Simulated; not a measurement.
# Cost against accuracy in the optics of TiSe2 (model structure), part 2 of 2

How far do the settings move the optical read-outs of TiSe2 (model structure)? The cell was made here by substitution or stacking, whether or not such a phase is known.

DFT, PBE, plane-wave PAW, default files, scalar-relativistic, independent-particle optical response without local fields.

So far. Step 4 (Settings drawn wide): The strongest peak goes from 1.18 to 1.15 eV, at about the same cost. Step 5 (Functional PBEsol): The strongest peak goes from 1.18 to 1.15 eV, at about the same cost.

**7. Uniaxial strain, x -4.0 %**

How does the response follow a deformation of the cell?

Input file input.yaml:

```yaml
crystal:
  lattice:
    - [3.3986083805, -2.9e-09, 0.0]
    - [1.6993041927, 3.06591791, 0.0]
    - [0.0, 0.0, 18.1]
  atoms:
    - { symbol: Se, position: [0.0, 0.0, 0.5854994763] }
    - { symbol: Se, position: [0.6666666667, 0.6666666667, 0.4145005237] }
    - { symbol: Ti, position: [0.3333333333, 0.3333333333, 0.5] }
kpoints:
  mp_grid: { grid: [12, 12, 1] }
scf:
  occupations: { method: fermi_dirac, width: 0.1 }
hamiltonian:
  xc: pbe
  pseudopotentials: { kind: paw }
output:
  optics:
    e_range: [0, 12]
    de: 0.05
    sigma: 0.1
    drude_damping: 0.03
    nscf_kmesh: { grid: [22, 22, 1] }
    bands: { spectra_wanted_up_to: 12 }
```

Command:

```bash
$ dft run input.yaml --threads 4 --pin off --max-ram 8192MiB --backend cpu --events-out ev --progress --plain --runs-dir out
```

Numbers of over 12 decimals in the logs are rounded to 6 here.

Log:

```text
[...]
Crystal: 3 atoms, lattice volume = 188.599 Å³
Basis set: ecut = 420 eV, 3671 PW (Γ)
Bands: 27, of which v1, the nominal top of the filled ones, is band 22 counted from 1 (21 counted from 0)
[...]
k-points: 43 of 144
[...]
SCF 1 converged in 9 iterations: F = -13441.155665 eV  dr2 = 3.18e-12
[...]
SCF converged after 9 iterations
Free energy (F): -13441.155665 eV
[...]
Fermi energy:    -0.181323 eV
[...]
(head of the table of spectra)
# intraband_term = drude
# n_periodic_directions = 2
[...]
# eps1_interband_at_0_completed(xx yy zz) = 24.205901 19.646484 3.880220
# k_sum = mesh_cells
# eps2_relative_error = 0.0028
# drude_weight_relative_error = 0.0092
# eps1_interband_at_0_relative_error = 0.0152
# f_sum_interband_n_eff(xx yy zz) = 18.608147 18.682249 19.219536
# f_sum_interband_n_eff_momentum_only(xx yy zz) = 16.440626 16.527739 17.045125
# fermi_ev = -0.162920
# fermi_mp_grid = 22 22 1
# fermi_mp_shift = 0 0 0
# occupation_method = fermi_dirac
# smearing_width_ev = 1e-1
# drude_damping_ev = 3e-2
[...]
# drude_plasma_energy_ev(xx yy zz) = 2.020591 1.822884 0.000000
# f_sum_intraband_n_eff(xx yy zz) = 0.558448 0.454510 0.000000
# f_sum_n_eff(xx yy zz) = 19.166595 19.136759 19.219536 of n_electrons = 44.000000
```

Wall time 88 s (4 threads of AMD EPYC 7R13 (Zen 3), shared host); peak memory 2.7 GiB.

Numbers from this step:

```
strongest absorbance peak                           : 3.845 eV
peak absorbance                                     : 18.47 %
spectra valid up to                                 : 18.64 eV
program's estimate of the k-sum error in Im epsilon : 0.28 %
electrons in the f-sum                              : 19.17
```

The atoms keep their fractional positions in the strained cell; they aren't relaxed.

The strongest peak, at 1.18 eV before, now lies at 3.84 eV, at 2.0 times the base run's time.

**8. Biaxial strain, x -4.0 %, y -4.0 %**

input.yaml, the sections that differ from step 7:

```yaml
crystal:
  lattice:
    - [3.3986083805, -2.8e-09, 0.0]
    - [1.6993041927, 2.9432811936, 0.0]
    - [0.0, 0.0, 18.1]
  atoms:
    - { symbol: Se, position: [0.0, 0.0, 0.5854994763] }
    - { symbol: Se, position: [0.6666666667, 0.6666666667, 0.4145005237] }
    - { symbol: Ti, position: [0.3333333333, 0.3333333333, 0.5] }
output:
  optics:
    e_range: [0, 12]
    de: 0.05
    sigma: 0.1
    drude_damping: 0.03
    nscf_kmesh: { grid: [21, 21, 1] }
    bands: { spectra_wanted_up_to: 12 }
# kpoints, scf, hamiltonian: as in step 7
```

Log:

```text
[...]
Crystal: 3 atoms, lattice volume = 181.055 Å³
Basis set: ecut = 420 eV, 3541 PW (Γ)
Bands: 27, of which v1, the nominal top of the filled ones, is band 22 counted from 1 (21 counted from 0)
[...]
k-points: 19 of 144
[...]
SCF 1 converged in 9 iterations: F = -13441.074677 eV  dr2 = 2.73e-12
[...]
SCF converged after 9 iterations
Free energy (F): -13441.074677 eV
[...]
Fermi energy:    0.078399 eV
[...]
(head of the table of spectra)
# intraband_term = drude
# n_periodic_directions = 2
[...]
# eps1_interband_at_0_completed(xx yy zz) = 19.553660 19.553660 3.930379
# k_sum = mesh_cells
# eps2_relative_error = 0.0095
# drude_weight_relative_error = 0.0056
# eps1_interband_at_0_relative_error = 0.0063
# f_sum_interband_n_eff(xx yy zz) = 18.555989 18.555989 19.239771
# f_sum_interband_n_eff_momentum_only(xx yy zz) = 16.379033 16.379033 17.040309
# fermi_ev = 0.095468
# fermi_mp_grid = 21 21 1
# fermi_mp_shift = 0 0 0
# occupation_method = fermi_dirac
# smearing_width_ev = 1e-1
# drude_damping_ev = 3e-2
[...]
# drude_plasma_energy_ev(xx yy zz) = 2.147640 2.147640 0.000000
# f_sum_intraband_n_eff(xx yy zz) = 0.605647 0.605647 0.000000
# f_sum_n_eff(xx yy zz) = 19.161636 19.161636 19.239771 of n_electrons = 44.000000
```

The job ended after 48 s (4 threads; peak memory 1.5 GiB).

This step gave:

```
strongest absorbance peak                           : 4.011 eV
peak absorbance                                     : 19.10 %
bands summed                                        : 59
spectra valid up to                                 : 18.86 eV
program's estimate of the k-sum error in Im epsilon : 0.95 %
electrons in the f-sum                              : 19.16
```

The atoms keep their fractional positions in the strained cell; they aren't relaxed.

The absorbance of the free sheet has structure finer than the step of the table below, so its rows give means over 1 eV, whole bins alone (the curve runs from 0.3 to 12 eV). Peaks (eV: height): base run 1.2: 18.2, 3.6: 17.6, 4.7: 13.2, 5.3: 10.1, 7.5: 8.48, 9.5: 15.8, 11.8: 10.8; biaxial strain, x -4.0 %, y -4.0 % 1.1: 17.3, 2.7: 7.87, 4.0: 19.1, 5.0: 15.2, 8.2: 13.3, 9.9: 15.9.

The runs together. Absorbance of the free sheet against photon energy; means over each step:

| photon energy (eV) | base run (%) | biaxial strain, x -4.0 %, y -4.0 % (%) |
| --- | --- | --- |
| 1 | 8.20 | 8.31 |
| 2 | 3.95 | 3.36 |
| 3 | 7.49 | 6.34 |
| 4 | 13.1 | 12.8 |
| 5 | 9.89 | 12.2 |
| 6 | 4.27 | 6.56 |
| 7 | 4.75 | 4.53 |
| 8 | 8.36 | 8.70 |
| 9 | 12.1 | 11.5 |
| 10 | 13.1 | 14.5 |
| 11 | 9.64 | 10.7 |

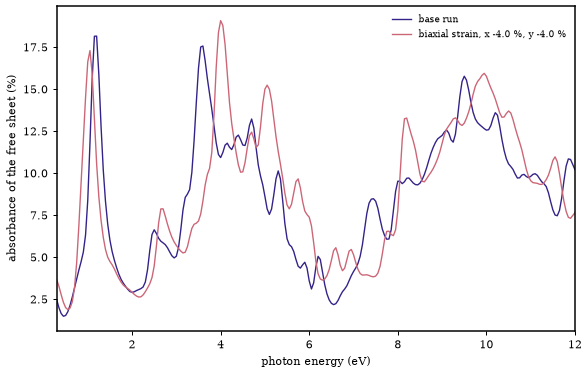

Absorbance of the free sheet, plotted against photon energy.

The strongest peak, at 1.18 eV before, now lies at 4.01 eV (another peak of like height takes the lead), at about the same cost.

**9. Cost and result**

Missteps, static runs and runs along another axis are left out of this table.

Times are for 4 threads of AMD EPYC 7R13 (Zen 3), shared host. The series side by side:

| no. | run | strongest absorbance peak (eV) | time | memory (GiB) |
| --- | --- | --- | --- | --- |
| 1 | spectrum | 1.175 | 44 s | 1.6 |
| 2 | settings drawn wide | 1.152 | 47 s | 1.6 |
| 3 | functional PBEsol | 1.152 | 44 s | 1.6 |
| 4 | uniaxial strain, x -4.0 % | 3.845 | 88 s | 2.7 |
| 5 | biaxial strain, x -4.0 %, y -4.0 % | 4.011 | 48 s | 1.5 |

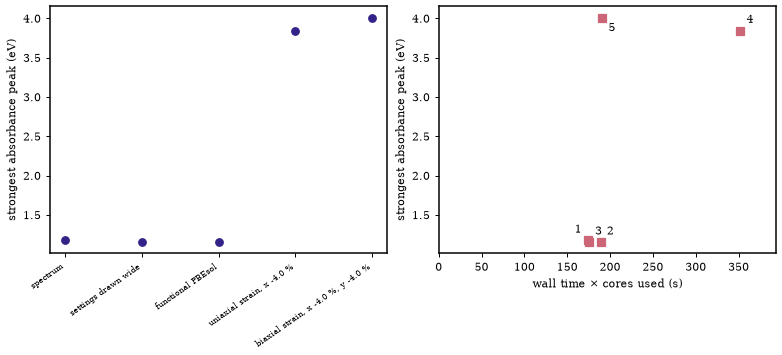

The series as plots; the last panel sets the first result against cost, with the runs numbered as in the table.

**10. Results**

```yaml
strongest_absorbance_peak: 1.18 eV
peak_absorbance: 18.4 %
```

In the base run the highest peak of the absorbance, the carriers’ rise at the lowest energies apart, is 18.4 % of normally incident light, at 1.18 eV (E ∥ x, up to 12 eV). The carriers' damping of 0.03 eV is typed, not computed; it shapes the response at the lowest energies. The run has no spin polarisation; magnetic order or correlation, untested here, could change the spectrum. In the base run the cell is 18.1 Å high, and the in-plane polarisability is (ε − 1) times that height over 4π; a run in another cell uses its own height. The Fermi-Dirac width of 0.1 eV acts as an electron temperature of 1200 K in the carriers' term.

[Logs are printed without paths, hosts, clocks, repeated set-up lines and the standing remarks that a program may print on its own settings, such as how far it seeks lower states.]

[Hosts, paths, dates, database ids (printed as entryN), source tags and the programs' standing remarks are cut or masked in the printed files.]
